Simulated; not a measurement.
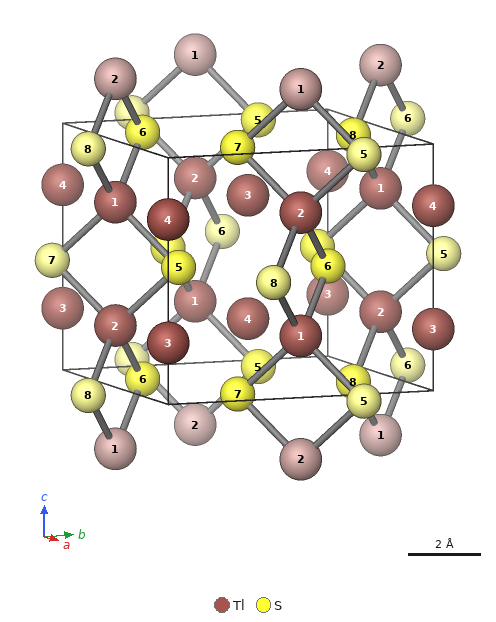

The input geometry (ball-and-stick view of the cell 2 times as large as that of the calculation, set on its symmetry axes, seen slightly off an axis; neighbours outside the cell are drawn fainter; atoms are numbered from 1 in the order of the input).

**Geometry relaxation, with input and output: TlS**

TlS (I4/mcm, 8 atoms in the cell), computed with DFT PBE, scalar-relativistic, plane waves, PAW, no spin polarisation.

The structure derives from an entry of the Crystallography Open Database. Figures and captions count atoms from 1; the log counts them from 0 in places.

### Output
```
Engine: dft, aarch64-unknown-linux-gnu
Pseudopotentials: kind: paw
Pseudopotential: Tl, paw, valence charge 13, recommended cutoff 420 eV (normal), Tl.paw
Pseudopotential: S, paw, valence charge 6, recommended cutoff 420 eV (normal), S.paw
Functional definition: PBE
  parameter kappa = 0.804
  parameter beta = 0.06672455060314922
  exchange = pbe_x(kappa = kappa, mu = beta*pi^2/3)
  correlation = pbe_c(beta = beta)
Crystal: 8 atoms, lattice volume = 222.848 Å³
Basis set: ecut = 420 eV, 4351 PW (Γ), exchange–correlation on 90×90×90 points (8 copies of the dense FFT grid, shifted against one another)
Bands: 46, of which v1, the nominal top of the filled ones, is band 38 counted from 1 (37 counted from 0)
Symmetry: 16 space group operations
Space group: I4/mcm (ITA 140), of the structure as read, at distance tolerance 6.1e-5 Å
k-points: 30 of 216
Non-local potential: Tl, projectors of the file, l = 0: 2, l = 1: 2, l = 2: 2, l = 3: 1
Non-local potential: S, projectors of the file, l = 0: 2, l = 1: 2, l = 2: 2
PAW form: soft (Blöchl's): semilocal exchange-correlation on the pseudo side does not see the compensation charge
PAW one-centre angular grid: Tl, 590 points (default); XC on 64 Gauss nodes
PAW one-centre angular grid: S, 110 points (default); XC on 64 Gauss nodes
Initial density: superposition of atomic densities (neutral atoms: chi_scale 0, normalization atom), corrected by the library's trained network
Initial wavefunctions: pseudopotential atomic-orbital guess
Functional: x = pbe(κ = 0.804, μ = 0.2195149727645171), c = pbe(β = 0.06672455060314922)
SCF iter   1: F=—  HF=-49386.527426 eV  |F-HF|=—  |Δ(HF+E_count)|=         —  Δρ=7.15e-4  dr2=6.62e-4  ethr=1.77e-3  ⟨swp⟩=6.6  Hψ=5220  notcnv=0  defer=2
preconditioner: auto → Resta (q_TF=auto, 2.280 Å⁻¹)  ε∞=4.8  [insulator: Δε(μ)=0.771 eV  Ē_g=11.195 eV  σ=0.020 eV  W_gap=1.00  n_scr=46 (ndim 8)  ℏωp=21.7 eV  f_vac=0.000  D(μ)=0.00/eV (n_scr^D=0)  ε∞_Penn≈4.8]
SCF iter   2: F=—  HF=-49386.531729 eV  |F-HF|=—  |Δ(HF+E_count)|=   4.30e-3  Δρ=4.05e-4  dr2=2.28e-4  ethr=8.71e-7  ⟨swp⟩=2.9  Hψ=3116  notcnv=0  defer=58
SCF iter   3: F=—  HF=-49386.532106 eV  |F-HF|=—  |Δ(HF+E_count)|=   3.77e-4  Δρ=1.01e-4  dr2=2.05e-5  ethr=3.00e-7  ⟨swp⟩=2.0  Hψ=2451  notcnv=0  defer=58
SCF iter   4: F=—  HF=-49386.532085 eV  |F-HF|=—  |Δ(HF+E_count)|=   2.07e-5  Δρ=3.78e-5  dr2=3.25e-6  ethr=2.69e-8  ⟨swp⟩=3.0  Hψ=2451  notcnv=0  defer=58
SCF iter   5: F=—  HF=-49386.532089 eV  |F-HF|=—  |Δ(HF+E_count)|=   3.56e-6  Δρ=8.80e-6  dr2=1.93e-7  ethr=4.28e-9  ⟨swp⟩=2.0  Hψ=2435  notcnv=0  defer=58
SCF iter   6: F=-49386.532089 eV  HF=-49386.532089 eV  |F-HF|=1.63e-9  |Δ(HF+E_count)|=   2.08e-7  Δρ=1.84e-6  dr2=1.00e-8  ethr=1.32e-10  ⟨swp⟩=8.4  Hψ=5908  notcnv=0
SCF 1 converged in 6 iterations: F = -49386.532089 eV  dr2 = 1.00e-8
  greatest PAW one-centre occupation: 0.966 electrons in one spin orbital (limit 2), on the Tl atom at site 3 (counted from 0), in its partial waves of l = 2
relax step   1: F+E_penalty+E_count = -49386.53208905 eV  Δ(F+E_penalty+E_count) = +0.000e0 eV  max|allowed force component| = 1.813e-3 eV/Å  Δτ_max = 0.0000 Å  P = +0.014 GPa  Ω = 222.848 Å³  (6 SCF iters, dr2 threshold 1.00e-7 eV, accepted)
Initial density: handed on by an earlier stage of this run
Initial wavefunctions: pseudopotential atomic-orbital guess (no wavefunctions were taken with the density)
iter 1 solved again at ethr=9.88e-8 eV; its pass at ethr=3.10e-3 eV (dr2=7.51e-5 eV) is discarded
SCF iter   1: F=—  HF=-49386.532123 eV  |F-HF|=—  |Δ(HF+E_count)|=         —  Δρ=1.92e-6  dr2=1.02e-8  ethr=9.88e-8  ⟨swp⟩=3.1  Hψ=9273  notcnv=0
eigensolver tolerance schedule: the retry pair's looser diagonalisation over-reported the residual by 7387.68 of it (diagonalisation noise at 0.31 of the residual, at the tolerance the schedule requests for it); recorded, not acted on — ethr = c·dr2/N_el stays at c = 1.0e-1
preconditioner: auto → Resta (q_TF=auto, 2.280 Å⁻¹)  ε∞=4.8  [insulator: Δε(μ)=0.771 eV  Ē_g=11.197 eV  σ=0.020 eV  W_gap=1.00  n_scr=46 (ndim 8)  ℏωp=21.7 eV  f_vac=0.000  D(μ)=0.00/eV (n_scr^D=0)  ε∞_Penn≈4.8]
SCF iter   2: F=—  HF=-49386.532089 eV  |F-HF|=—  |Δ(HF+E_count)|=   3.36e-5  Δρ=1.07e-6  dr2=4.22e-9  ethr=1.34e-11  ⟨swp⟩=3.0  Hψ=2738  notcnv=0
SCF iter   3: F=—  HF=-49386.532089 eV  |F-HF|=—  |Δ(HF+E_count)|=   2.21e-9  Δρ=3.75e-7  dr2=5.43e-10  ethr=5.55e-12  ⟨swp⟩=2.2  Hψ=2019  notcnv=0
iter 4 did not close the SCF: its close was put off for the readings that it lacked (scf_convergence_deferred on its scf_iter line)
SCF iter   4: F=-49386.532089 eV  HF=-49386.532089 eV  |F-HF|=2.91e-11  |Δ(HF+E_count)|=  2.76e-10  Δρ=1.44e-7  dr2=4.46e-11  ethr=1.00e-12  ⟨swp⟩=2.0  Hψ=1770  notcnv=0
iter 5 did not close the SCF: its close was put off for the readings that it lacked (scf_convergence_deferred on its scf_iter line)
SCF iter   5: F=-49386.532089 eV  HF=-49386.532089 eV  |F-HF|=2.91e-11  |Δ(HF+E_count)|=  2.91e-11  Δρ=4.63e-8  dr2=2.85e-12  ethr=1.00e-12  ⟨swp⟩=1.0  Hψ=1380  notcnv=0
iter 6 did not close the SCF: its close was put off for the readings that it lacked (scf_convergence_deferred on its scf_iter line)
SCF iter   6: F=-49386.532089 eV  HF=-49386.532089 eV  |F-HF|=7.28e-12  |Δ(HF+E_count)|=    0.00e0  Δρ=7.17e-9  dr2=6.77e-14  ethr=1.00e-12  ⟨swp⟩=1.0  Hψ=1380  notcnv=0
iter 7 did not close the SCF: its close was put off for the readings that it lacked (scf_convergence_deferred on its scf_iter line)
SCF iter   7: F=-49386.532089 eV  HF=-49386.532089 eV  |F-HF|=2.18e-11  |Δ(HF+E_count)|=  2.18e-11  Δρ=1.45e-9  dr2=5.81e-15  ethr=1.00e-12  ⟨swp⟩=1.0  Hψ=1380  notcnv=0
SCF iter   8: F=-49386.532089 eV  HF=-49386.532089 eV  |F-HF|=7.28e-12  |Δ(HF+E_count)|=  1.46e-11  Δρ=3.16e-10  dr2=2.30e-16  ethr=1.00e-12  ⟨swp⟩=1.0  Hψ=2880  notcnv=0
SCF 2 converged in 8 iterations: F = -49386.532089 eV  dr2 = 2.30e-16
relax step   2: F+E_penalty+E_count = -49386.53208905 eV  Δ(F+E_penalty+E_count) = -2.794e-9 eV  max|allowed force component| = 1.817e-3 eV/Å  Δτ_max = 0.0000 Å  P = +0.014 GPa  Ω = 222.848 Å³  stress off target by 1.73e-2 GPa  SCF on the basis re-selected at this cell (its energy is not comparable with the rows above)  (8 SCF iters)
```

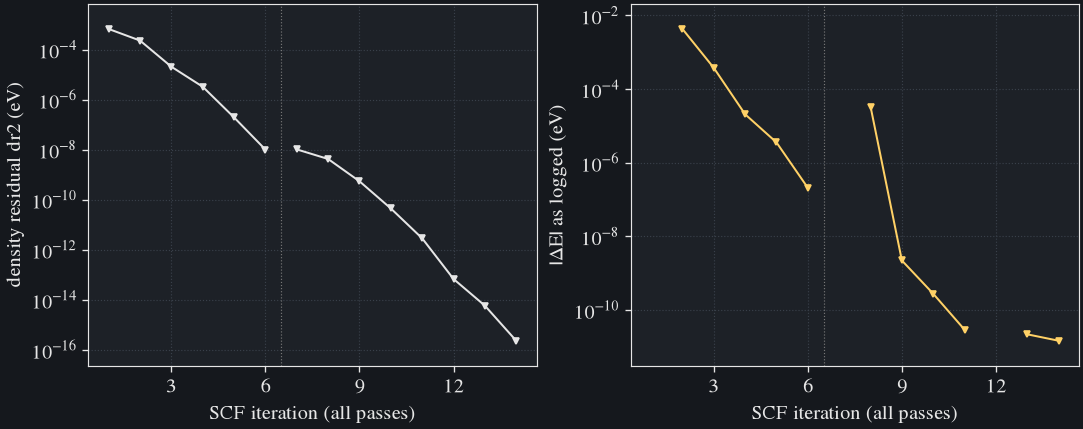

Convergence of the self-consistent field: density residual dr2 and size of the energy change against the SCF iteration. The dotted lines part the SCF passes of the relaxation: geometry steps, rejected trials and re-solves on a re-selected basis. The passes take 6 and 8 iterations.

```
basis re-selected at this cell: Δ(F+E_penalty+E_count) = -2.794e-9 eV, ΔP = +0.000 GPa vs the last step (what re-selecting the basis moved, of the pressure what is left beyond the Pulay correction that the steps carried, after the strain that the cell walked since its last selection, with what the two solves' SCF thresholds leave and, on support functions, any second-order correction that the steps lacked; it is no measure of the basis error at this ecutwfc). This SCF's stress stands 1.73e-2 GPa from its target on what of the cell is left free (relax.cell.stress_tol is 5.00e-2 GPa) and its largest allowed force component is 1.82e-3 eV/Å (relax.f_tol is 5.00e-3 eV/Å): within both
SCF converged after 8 iterations
Free energy (F): -49386.532089 eV
Harris-Foulkes:  -49386.532089 eV  (|F-HF|=7.28e-12)
Internal energy: -49386.532089 eV  (E = F + TS)
E sigma→0 (E₀):  -49386.532089 eV
Fermi energy:    6.651594 eV
--- Per-component energies (eV) ---
  E_band       = -130.513521
  E_kinetic    = 1758.830522
  E_local      = -4765.798877  (includes V_loc(G=0)·N_el)
  E_nonlocal   = 1386.181445
  E_hartree    = 1761.061730
  E_xc         = -1304.198556
  E_vxc        = -908.912824  (∫ρ·V_xc dr)
  E_paw        = -43065.845280  (= ΣΔE_a)
  E_vpaw       = -1122.937388  (= ΣTr[D̂ρ^β])
  E_aug_tail   = 0.000140  (compensation charges beyond the density's cutoff)
  E_ewald      = -5156.763214
  E_smearing   = -0.000000  (= −TS)
  E_closure    = 0.000000  (closes the sum)
  Σ components = -49386.532089   (vs F -49386.532089, Δ=0.00e0)
--- Forces (eV/Å), atoms counted from 1 ---
  atom   1  Tl     0.00000000     0.00000000     0.00000000
  atom   2  Tl    -0.00000000     0.00000000     0.00000000
  atom   3  Tl    -0.00000000    -0.00000000     0.00000000
  atom   4  Tl    -0.00000000    -0.00000000     0.00000000
  atom   5  S     -0.00181727    -0.00181727     0.00000000
  atom   6  S      0.00181727    -0.00181727     0.00000000
  atom   7  S      0.00181727     0.00181727     0.00000000
  atom   8  S     -0.00181727     0.00181727     0.00000000
  max |Σ_I F_I| component: 1.65e-17 eV/Å
--- Stress (GPa, compression-positive) ---
        0.017315      -0.000000      -0.000000
       -0.000000       0.017315       0.000000
        0.000000      -0.000000       0.006681
  P = ⅓ Tr σ = 0.0138 GPa (0.138 kbar)
--- Band table (eV; the first three rows and the last of 30) ---
  k-point 0: bands = ["-6.5853", "-6.2474", "-6.2474", "-6.1074", "-4.9483", "-4.8296", "-4.7806", "-4.7800", "-4.7800", "-4.7160", "-4.6030", "-4.5437", "-4.4489", "-4.4489", "-4.3542", "-4.2834", "-4.2829", "-4.2803", "-4.2380", "-4.2380", "-4.1488", "-3.9613", "-3.7233", "-3.7233", "0.4358", "0.5522", "1.7468", "2.5268", "2.5817", "3.1180", "3.1180", "3.3311", "3.3311", "3.7349", "5.0058", "5.3025", "5.3025", "5.3829", "7.6473", "8.1322", "9.2549", "10.4733", "10.4733", "11.2247", "11.2247", "11.3940"]
  k-point 1: bands = ["-6.5504", "-6.2494", "-6.2442", "-6.0992", "-4.9359", "-4.8322", "-4.7801", "-4.7800", "-4.7741", "-4.7128", "-4.6035", "-4.5390", "-4.4578", "-4.4440", "-4.3567", "-4.2982", "-4.2846", "-4.2843", "-4.2387", "-4.2382", "-4.1526", "-3.9760", "-3.7916", "-3.7322", "0.3531", "0.5024", "1.5448", "2.2138", "2.6498", "3.2860", "3.3680", "3.5735", "3.7237", "3.9842", "4.9758", "4.9910", "5.4504", "5.5374", "7.5502", "8.0186", "8.9552", "10.4162", "10.7086", "10.8123", "10.9167", "11.2193"]
  k-point 2: bands = ["-6.4661", "-6.2710", "-6.2377", "-6.0763", "-4.9047", "-4.8372", "-4.7807", "-4.7800", "-4.7602", "-4.7062", "-4.6047", "-4.5291", "-4.4702", "-4.4324", "-4.3702", "-4.3295", "-4.2928", "-4.2881", "-4.2402", "-4.2386", "-4.1600", "-4.0039", "-3.9368", "-3.7509", "0.2115", "0.4937", "1.1374", "1.9047", "2.8560", "3.3526", "3.9487", "4.2115", "4.2431", "4.4832", "4.7789", "4.8957", "5.5081", "5.6063", "7.5385", "7.7284", "8.4240", "9.8566", "10.0045", "10.4547", "11.0579", "11.2154"]
  k-point 29: bands = ["-6.2796", "-6.2796", "-6.2393", "-6.0384", "-4.8619", "-4.8570", "-4.7822", "-4.7822", "-4.7737", "-4.7266", "-4.5953", "-4.5407", "-4.4210", "-4.4210", "-4.3109", "-4.2866", "-4.2643", "-4.2388", "-4.2388", "-4.2299", "-4.2073", "-4.1613", "-4.0609", "-4.0609", "-0.2563", "0.1121", "0.5803", "3.0249", "3.5101", "4.3425", "4.3425", "4.4324", "4.4460", "4.4460", "4.9099", "4.9099", "5.3545", "6.2666", "7.3148", "8.0017", "8.6002", "8.9866", "8.9866", "9.5207", "9.5207", "10.8971"]
--- Relaxed structure (1 steps of the walk, 1 accepted, 1 SCFs on fresh bases) ---
  F+E_penalty+E_count = -49386.53208905 eV   max|allowed force component| = 1.817e-3 eV/Å   (the final SCF, on the basis selected at the relaxed cell)
  cell:  # Å, volume = 222.8479 Å³
    - [-3.9979144332, 3.9979144332, 3.4856329097]
    - [3.9979144332, -3.9979144332, 3.4856329097]
    - [3.9979144332, 3.9979144332, -3.4856329097]
  atoms:
    - { symbol: Tl, position: [0.75, 0.25, 0.5] }
    - { symbol: Tl, position: [0.25, 0.75, 0.5] }
    - { symbol: Tl, position: [0.25, 0.25, 0.0] }
    - { symbol: Tl, position: [0.75, 0.75, 0.0] }
    - { symbol: S, position: [0.6703012339000001, 0.17030123390000007, 0.8406024678000001] }
    - { symbol: S, position: [0.1703012339, 0.32969876609999993, 0.5] }
    - { symbol: S, position: [0.32969876609999993, 0.8296987661000002, 0.15939753220000002] }
    - { symbol: S, position: [0.8296987661000002, 0.6703012339, 0.5] }
```

### Trajectory as extended XYZ (Å, eV, eV/Å), 2 frames, from step=1 to step=2
```
8
Lattice="-3.9979 3.9979 3.4856 3.9979 -3.9979 3.4856 3.9979 3.9979 -3.4856" Properties=species:S:1:pos:R:3:forces:R:3 step=1 energy=-49386.53209 pressure_GPa=0.01
Tl    0.0000    3.9979    1.7428    0.0000   0.0000   0.0000
Tl    3.9979    0.0000    1.7428    0.0000   0.0000   0.0000
Tl    0.0000    0.0000    1.7428    0.0000   0.0000   0.0000
Tl    0.0000    0.0000    5.2284    0.0000   0.0000   0.0000
S     1.3617    5.3596    0.0000   -0.0018  -0.0018   0.0000
S     2.6362    1.3617    0.0000    0.0018  -0.0018   0.0000
S     2.6362   -1.3617    3.4856    0.0018   0.0018   0.0000
S     1.3617    2.6362    3.4856   -0.0018   0.0018   0.0000
8
Lattice="-3.9979 3.9979 3.4856 3.9979 -3.9979 3.4856 3.9979 3.9979 -3.4856" Properties=species:S:1:pos:R:3:forces:R:3 step=2 energy=-49386.53209 pressure_GPa=0.01
Tl    0.0000    3.9979    1.7428    0.0000   0.0000   0.0000
Tl    3.9979    0.0000    1.7428    0.0000   0.0000   0.0000
Tl    0.0000    0.0000    1.7428    0.0000   0.0000   0.0000
Tl    0.0000    0.0000    5.2284    0.0000   0.0000   0.0000
S     1.3617    5.3596    0.0000   -0.0018  -0.0018   0.0000
S     2.6362    1.3617    0.0000    0.0018  -0.0018   0.0000
S     2.6362   -1.3617    3.4856    0.0018   0.0018   0.0000
S     1.3617    2.6362    3.4856   -0.0018   0.0018   0.0000
```

The run was set up as follows.

### The input
```yaml
crystal:
  lattice:
    - [-3.9979144332, 3.9979144332, 3.4856329097]
    - [3.9979144332, -3.9979144332, 3.4856329097]
    - [3.9979144332, 3.9979144332, -3.4856329097]
  atoms:
    - { symbol: Tl, position: [0.75, 0.25, 0.5] }
    - { symbol: Tl, position: [0.25, 0.75, 0.5] }
    - { symbol: Tl, position: [0.25, 0.25, 0.0] }
    - { symbol: Tl, position: [0.75, 0.75, 0.0] }
    - { symbol: S, position: [0.6703012339, 0.1703012339, 0.8406024678] }
    - { symbol: S, position: [0.1703012339, 0.3296987661, 0.5] }
    - { symbol: S, position: [0.3296987661, 0.8296987661, 0.1593975322] }
    - { symbol: S, position: [0.8296987661, 0.6703012339, 0.5] }
basis:
  ecutwfc: 420
kpoints:
  mp_grid: { grid: [6, 6, 6] }
hamiltonian:
  xc: pbe
scf:
  occupations: { method: gaussian, width: 0.02 }
output:
  forces: true
  stress: true
  eigenvalues: true
relax:
  adjacent_minimum: "off"
  f_tol: 0.005
  max_steps: 80
  cell: { stress_tol: 0.05 }
```

Launch command:
```bash
dft run input.yaml --threads 4 --pin off --max-ram 10240MiB --backend cpu --events-out ev --progress --plain --runs-dir out
```

### Key numbers

| quantity | value |
| --- | --- |
| outcome | converged |
| space group (tolerance 0.01 Å) | I4/mcm (140) |
| electrons treated | 76 |
| free energy | −49386.5321 eV |
| Fermi energy | 6.652 eV |
| gap on the k-point mesh | 0.77 eV |
| pressure | 0.01 GPa |
| final volume | 222.85 Å³ |
| largest force (length of the vector) at the end | 0.003 eV/Å |
| final cell | a = 6.642 Å, b = 6.642 Å, c = 6.642 Å, α = 105.99°, β = 105.99°, γ = 116.69° |
| hardware | 4 threads of Arm Neoverse V2, 24 GiB of memory available, shared host |
| wall time | 8.3 s (CPU time 32 s) |
| peak memory | 0.71 GiB |

Spin–orbit coupling is left out, which matters for Tl.
